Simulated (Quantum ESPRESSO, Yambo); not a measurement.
# MoSe2 (P6_3/mmc): G0W0 with Yambo, start to end, part 3 of 3

How does a plane-wave GW calculation on MoSe2 (P6_3/mmc) run from the first input to the gap?

Quantum ESPRESSO 7.5 and Yambo 5.3.0; PBE and many-body steps on it, plane waves. Known limits of the many-body steps: not at the basis limit; no spin-orbit coupling; coarse k mesh.

So far. Step 3 (Bands along the symmetry lines): The gap is 0.843 eV, as in the run before at this level. Step 4 (Empty states on the mesh, 6×6×1 mesh, 189 bands): On this mesh the gap is 0.843 eV.

The database entry behind the starting cell has ideal inner coordinates that were not refined, so it need not match the best structure at ambient conditions.

## Step 6: Screening and self-energy, 6×6×1 mesh, 189 bands, screening to 115.6 eV

G0W0 replaces the xc potential by the self-energy, built once from these orbitals. Only a window of levels is corrected, while the sums run over the empty bands that the input names.

This step: G0W0 on PBE, plane waves, norm-conserving pseudopotentials.

The input, gw1.in:

```
HF_and_locXC
gw0
dyson
ppa
em1d
rim_cut
RandQpts= 1000000
RandGvec= 1 RL
EXXRLvcs= 104 Ry
VXCRLvcs= 416 Ry
Chimod= "HARTREE"
% BndsRnXp
 1 | 189 |
%
NGsBlkXp= 8.5 Ry
% LongDrXp
 1 | 1 | 1 |
%
% GbndRnge
 1 | 189 |
%
DysSolver= "n"
ExtendOut
PPAPntXp= 27.21138 eV
% QPkrange
 1 | 7 | 54 | 70 |
%
```

Launch:

```console
$ OMP_NUM_THREADS=1 mpirun -n 8 yambo -F gw1.in -J gw1 -C gw1 > gw1.log
```

Log:

```text
 Yambo, version 5.3.0

 [02] CORE Variables Setup
 =========================

  [... cell, symmetries and grids as in the set-up ...]

  [02.05] Energies & Occupations
  ==============================

  [X] === General ===
  [X] Electronic Temperature                        :  0.000000  0.000000 [eV K]
  [X] Bosonic    Temperature                        :  0.000000  0.000000 [eV K]
  [X] Finite Temperature mode                       : no
  [X] El. density                                   :  0.10267E+25 [cm-3]
  [X] Fermi Level                                   :  13.56666 [eV]

  [X] === Gaps and Widths ===
  [X] Conduction Band Min                           :  0.843367 [eV]
  [X] Valence Band Max                              :  0.000000 [eV]
  [X] Filled Bands                                  :   62
  [X] Empty Bands                                   :   63  189
  [X] Direct Gap                                    :  1.441689 [eV]
  [X] Direct Gap localized at k                     :   7
  [X] Indirect Gap                                  :  0.843367 [eV]
  [X] Indirect Gap between kpts                     :   1   5
  [X] Last valence band width                       :  1.264848 [eV]
  [X] 1st conduction band width                     :  1.650039 [eV]

 [03] Transferred momenta grid and indexing
 ==========================================

 IBZ Q-points                                      :   7
 BZ  Q-points                                      :   36

 K/Q-points units:
 rlu = crystal or reduced units; cc = cartesian coordinates; iku = interal k-units

 Q [1]          [rlu]:  0.000000  0.000000  0.000000
 Q [2]          [rlu]: -0.41951E-17  0.16667       0.0000
 Q [3]          [rlu]: -0.83903E-17  0.33333       0.0000
 Q [4]          [rlu]:  0.12585E-16 -0.50000       0.0000
 Q [5]          [rlu]:  0.166667  0.166667  0.000000
 Q [6]          [rlu]:  0.166667  0.333333  0.000000
 Q [7]          [rlu]:  0.333333  0.333333  0.000000

 [04] Coloumb potential Random Integration (RIM)
 ===============================================

  [04.01] RIM initialization
  ==========================

  * Diagonal components only detected *

  8 x (sBL volume)        :  0.067631 [a.u.]
  sBZ random points       :  1000000
  Points outside the sBZ  :   7993074
  RL volume               :  0.304340 [a.u.]
  Integrated volume       :  0.304604 [a.u.]

  [04.02] RIM integrals
  =====================

  Gamma point sphere radius             :  0.073904 [a.u.]
  Points outside the sphere             :   799512
  [Int_sBZ(q=0) 1/q^2]*(Vol_sBZ)^(-1/3) =:  7.606587
                                 should be <:  7.795600

  Summary of Coulomb integrals for non-metallic bands |Q|[au] RIM/Bare

  Q [1] 0.100000E-4 0.975754 * Q [2] 0.194611 0.982165
  Q [5] 0.337076 0.996521 * Q [3] 0.389222 0.997663
  Q [6] 0.514892 0.999189 * Q [4] 0.583833 1.000158
  Q [7] 0.674152 0.999910

 [05] Dipoles
 ============

  [05.01] Setup: observables and procedures
  =========================================

  [WARNING] [x,Vnl] slows the Dipoles computation. To neglect it rename the ns.kb_pp file

 [06] Dynamic Dielectric Matrix (PPA)
 ====================================

 [SLK-Inversion]  Pools        :  2
 [SLK-Inversion]  BLACS grid   :  2  2

 [WR./gw1//ndb.pp]---------------------------------------------------------------
  Brillouin Zone Q/K grids (IBZ/BZ)                :    7   36    7   36
  RL vectors                                       :  17459 [WF]
  Coulomb cutoff potential                         : none
  Electronic Temperature                           :  0.000000 [K]
  Bosonic    Temperature                           :  0.000000 [K]
  PPA    diel. fun.  energies                      : Perdew, Burke & Ernzerhof(X)+Perdew, Burke & Ernzerhof(C)
  wavefunctions                                    : Perdew, Burke & Ernzerhof(X)+Perdew, Burke & Ernzerhof(C)
  Global Gauge                                     : length
  X matrix size                                    :  315
  X band range                                     :    1  189
  X e/h energy range                               : -1.000000 -1.000000 [eV]
  X Time ordering                                  : R
  X Hxc Kernel                                     : HARTREE
  X Drude frequency                                :  0.000000  0.000000
  X poles                                          :  100.0000 [o/o]
  RL vectors in the sum                            :  17459
  [r,Vnl] included                                 : yes
  Field direction                                  :  0.577350E-5  0.577350E-5  0.577350E-5
  BZ energy Double Grid                            : no
  BZ energy DbGd points                            : 0
  BZ Q point size factor                           : -1.000000
  X Optical Averaged directions                    : none

 [07] Local Exchange-Correlation + Non-Local Fock
 ================================================

 [VXC] Plane waves :  116841
 [EXS] Plane waves :  14605

 QP @ state[ 1 ] K range:   1   7
 QP @ state[ 1 ] b range:   54   70

 [xc] Functional : Perdew, Burke & Ernzerhof(X)+Perdew, Burke & Ernzerhof(C)
 [xc] LIBXC used to calculate xc functional
  PP Number of Atomic Species                      :  2
  NLCC RL compoments                               :  116841
  PP Number of Atomic Species                      :  2
  NLCC RL compoments                               :  116841

 [xc] E_xc :  -116.8594 [Ha]
      E_xc :  -233.7188 [Ry]

  Local XC kind (lXC) : Perdew, Burke & Ernzerhof(X)+Perdew, Burke & Ernzerhof(C)
  Non-Local XC kind (nlXC) : Hartree-Fock

  Corrections @ K [1] :  [eV]
 <54|nlXC|54> = -18.08000 -0.11313E-16 <54|lXC|54> = -16.12182 -0.94408E-16
 <55|nlXC|55> = -18.07997 -0.78615E-17 <55|lXC|55> = -16.12183  0.41058E-24
 <56|nlXC|56> = -17.92454 -0.16894E-16 <56|lXC|56> = -16.84565 -0.77745E-26
 <57|nlXC|57> = -17.92458 -0.11788E-16 <57|lXC|57> = -16.84565  0.18882E-15
 <58|nlXC|58> = -17.97337 -0.54468E-18 <58|lXC|58> = -16.94333  0.18882E-15
 <59|nlXC|59> = -17.97341 -0.69900E-17 <59|lXC|59> = -16.94333 -0.20308E-25
 <60|nlXC|60> = -16.46206  0.39247E-17 <60|lXC|60> = -15.55626  0.25294E-22
 <61|nlXC|61> = -16.73426 -0.19750E-16 <61|lXC|61> = -14.87751 -0.18882E-15
 <62|nlXC|62> = -17.22305  0.38525E-17 <62|lXC|62> = -16.92779 -0.13864E-24
 <63|nlXC|63> = -12.13753 -0.25701E-17 <63|lXC|63> = -16.45564  0.18882E-15
[...]
Corrections @ K [2] :  [eV]
[...]
Corrections @ K [3] :  [eV]
[...]
Corrections @ K [4] :  [eV]
[...]
Corrections @ K [5] :  [eV]
[...]
Corrections @ K [6] :  [eV]
[...]
Corrections @ K [7] :  [eV]
[...]
<66|nlXC|66> = -12.30288  0.10141E-17 <66|lXC|66> = -17.47158 -0.70806E-16
 <67|nlXC|67> = -12.30288  0.50332E-18 <67|lXC|67> = -17.47158  0.18882E-15
 <68|nlXC|68> = -11.64939  0.23679E-17 <68|lXC|68> = -16.71065 -0.47204E-16
 <69|nlXC|69> = -12.24855 -0.10700E-18 <69|lXC|69> = -18.03416 -0.47204E-16
 <70|nlXC|70> = -12.24855 -0.14533E-17 <70|lXC|70> = -18.03416 -0.70806E-16

  [07.01] Hartree-Fock occupations report
  =======================================

  [Hartree-Fock] === General ===
  [Hartree-Fock] Electronic Temperature             :  0.000000  0.000000 [eV K]
  [Hartree-Fock] Bosonic    Temperature             :  0.000000  0.000000 [eV K]
  [Hartree-Fock] Finite Temperature mode            : no
  [Hartree-Fock] El. density                        :  0.10267E+25 [cm-3]
  [Hartree-Fock] Fermi Level                        :  13.56666 [eV]

  [Hartree-Fock] === Gaps and Widths ===
  [Hartree-Fock] Conduction Band Min                :  4.748654 [eV]
  [Hartree-Fock] Valence Band Max                   : -0.295263 [eV]
  [Hartree-Fock] Filled Bands                       :   62
  [Hartree-Fock] Empty Bands                        :   63  189
  [Hartree-Fock] Direct Gap                         :  5.862123 [eV]
  [Hartree-Fock] Direct Gap localized at k          :   7
  [Hartree-Fock] Indirect Gap                       :  5.043918 [eV]
  [Hartree-Fock] Indirect Gap between kpts          :   1   5
  [Hartree-Fock] Last valence band width            :  2.508119 [eV]
  [Hartree-Fock] 1st conduction band width          :  2.062863 [eV]

 [08] Dyson equation: Newton solver
 ==================================

  [08.01] G0W0 (W PPA)
  ====================

  [  GW  ] Bands range     :    1  189
  [GW/PPA] G damping       :  0.100000 [eV]

  QP @ state[ 1 ] K range:   1   7
  QP @ state[ 1 ] b range:   54   70

   Sc/G bands                                       :    1  189
   Sc/G damping                                     :  0.100000 ev
   Sc bands terminator                              : no
   Sx RL components                                 :  14605

   QP @ state[ 1 ] K range                          :   1   7
   QP @ state[ 1 ] b range                          :   54   70
   GF energies kind                                 : Perdew, Burke & Ernzerhof(X)+Perdew, Burke & Ernzerhof(C)
   GF WF`s kind                                     : Perdew, Burke & Ernzerhof(X)+Perdew, Burke & Ernzerhof(C)
   Xs energies kind                                 : Perdew, Burke & Ernzerhof(X)+Perdew, Burke & Ernzerhof(C)
   Xs WF`s kind                                     : Perdew, Burke & Ernzerhof(X)+Perdew, Burke & Ernzerhof(C)

 [11] Game Over & Game summary
```

Numbers from this step:

```yaml
g0w0_gap_on_the_mesh: 1.062 eV
starting_gap_on_the_mesh: 0.8434 eV
k_of_the_valence_top: 0, 0, 0
k_of_the_conduction_bottom: 0.1667, 0.1667, 0
least_direct_g0w0_gap_on_the_computed_points: 1.882 eV
z_at_the_valence_top: 0.7839
z_at_the_conduction_bottom: 0.7912
```

The gap on the mesh goes from 0.84 eV to 1.06 eV, a correction of +0.22 eV.

Limits: finite bands, cutoff and mesh; no spin-orbit coupling; coarse k mesh. v1 is the top filled band, c1 the lowest empty one. The levels before and after the correction (eV, zero at the valence-band top of each column):

```csv
,conduction bottom,valence top
Kohn-Sham,0.84,0.00
G0W0,1.06,0.00
```

```csv
,level,energy (eV)
Kohn-Sham,Γ v3,-1.106
Kohn-Sham,Γ v2,-0.758
Kohn-Sham,Γ v1,0.000
Kohn-Sham,Γ c1-c2,2.493
Kohn-Sham,Γ c3,2.569
Kohn-Sham,(0.167 0.167 0) v3,-1.301
Kohn-Sham,(0.167 0.167 0) v2,-1.121
Kohn-Sham,(0.167 0.167 0) v1,-1.067
Kohn-Sham,(0.167 0.167 0) c1,0.843
Kohn-Sham,(0.167 0.167 0) c2,1.708
Kohn-Sham,(0.167 0.167 0) c3,1.708
G0W0,Γ v3,-1.229
G0W0,Γ v2,-1.180
G0W0,Γ v1,0.000
G0W0,Γ c1-c2,2.846
G0W0,Γ c3,2.914
G0W0,(0.167 0.167 0) v3,-1.691
G0W0,(0.167 0.167 0) v2,-1.170
G0W0,(0.167 0.167 0) v1,-1.129
G0W0,(0.167 0.167 0) c1,1.062
G0W0,(0.167 0.167 0) c2,2.071
G0W0,(0.167 0.167 0) c3,2.109
```

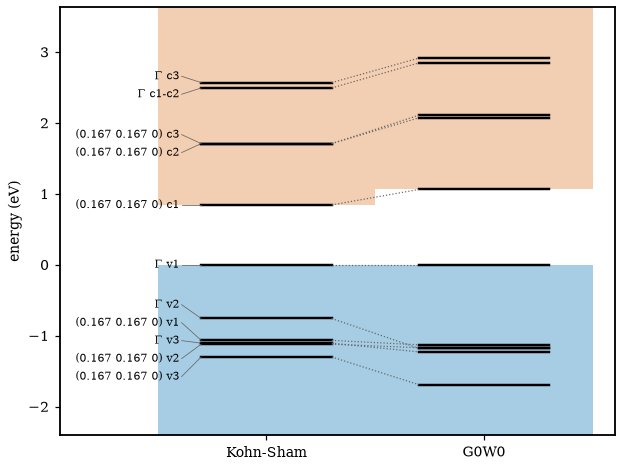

Levels before and after the correction. Shaded: valence and conduction bands.

## Step 7: Where the time went

Times are wall times on the hardware named with each run, good to a factor of about two.

```csv
step,time,memory (GiB)
ground state,64 s,1.7
bands along the symmetry lines,54 s,1.5
empty states on the mesh,36 s,1.4
```

## Step 8: Results

- PBE gap: 0.84 eV, indirect
- G0W0 gap on the mesh: 1.06 eV
- GW settings: 6×6×1 mesh, 189 bands, screening to 115.6 eV, Godby-Needs plasmon pole
- known limits: not at the basis limit; no spin-orbit coupling; coarse k mesh

What this shows: G0W0 moves the gap on the mesh from 0.84 eV to 1.06 eV (+0.22 eV), with Z of 0.78 and 0.79 at the edges. The dearest step here is «screening and self-energy». Bands and cutoff are finite, so the gap is not at the basis limit. The miss can reach some tenths of an eV and take either sign; the mesh is an error of its own. The 6×6×1 mesh is coarse for this cell, which bears on the long-range parts of exchange and screening. The many-body steps are scalar-relativistic: spin-orbit coupling is not in them.

[Paths, hosts, dates, memory and timing lines, banners, echoed tables and standing remarks are left out of the program output.]

[Logs are printed without paths, hosts, clocks, repeated set-up lines and the standing remarks that a program may print on its own settings, such as how far it seeks lower states.]

[Runs of the session that timed out or met a known fault of the program may be left out.]

[Hosts, paths, dates, database ids (printed as entryN), source tags and the programs' standing remarks are cut or masked in the printed files.]
